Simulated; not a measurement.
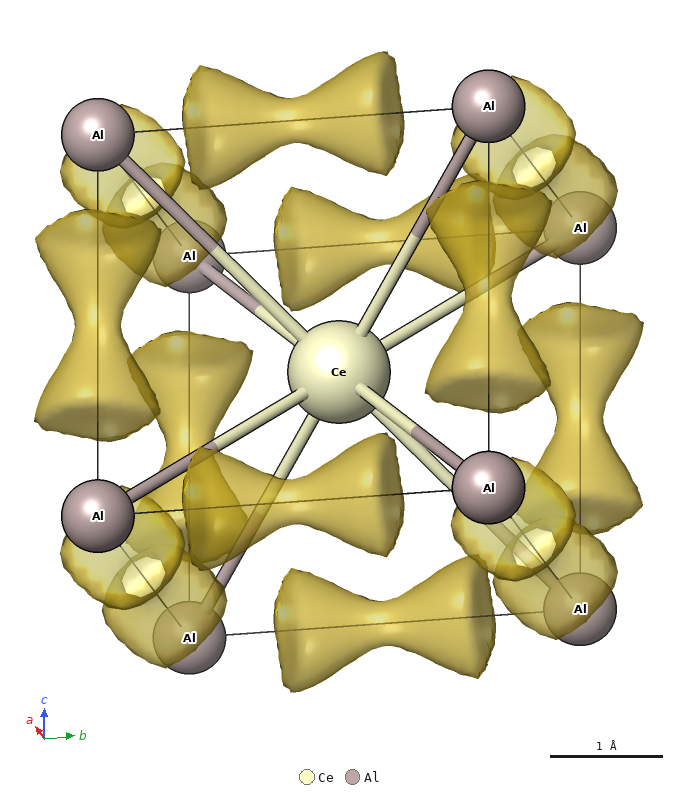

*CeAl. Isosurface of the electron localisation function at 0.7 (yellow), seen at an oblique angle. Only the valence region is drawn (cores and ρ < 0.01 e/Å³ removed). Sticks mark near contacts.*

Space group Pm-3m; a structure from a database of computed crystals, not necessarily the ambient phase; computed pressure about 4 GPa in this cell; the SCF solution may not be the lowest one; no Hubbard U on the f states and no spin–orbit coupling; spin-polarised.

Computed with Kohn-Sham DFT of a periodic cell, PBE, built-in PAW.

Q: Where are the electrons localised?

A: At this value the surface marks out three pockets between the atoms, centred on no nucleus (multi-centre or interstitial), counted in one cell of 2 atoms. Any copies at cell faces, edges or corners count once. Profiles from the grid: Ce–Al (3.12 Å): the ELF peaks at about 0.60 in the valence shell of Al, 1.0 Å from its nucleus, and drops to about 0.15 between the two atoms.

The PBE single point behind this (2 atoms in its input) took 2.9 s (wall time) on 2 threads of Arm Neoverse V2, with a peak memory of 0.34 GiB. The command was `dft run input.yaml --threads 2 --pin off --max-ram 5120MiB --backend cpu --events-out ev --progress --plain --runs-dir out`. The host was shared, and the program was a development build.
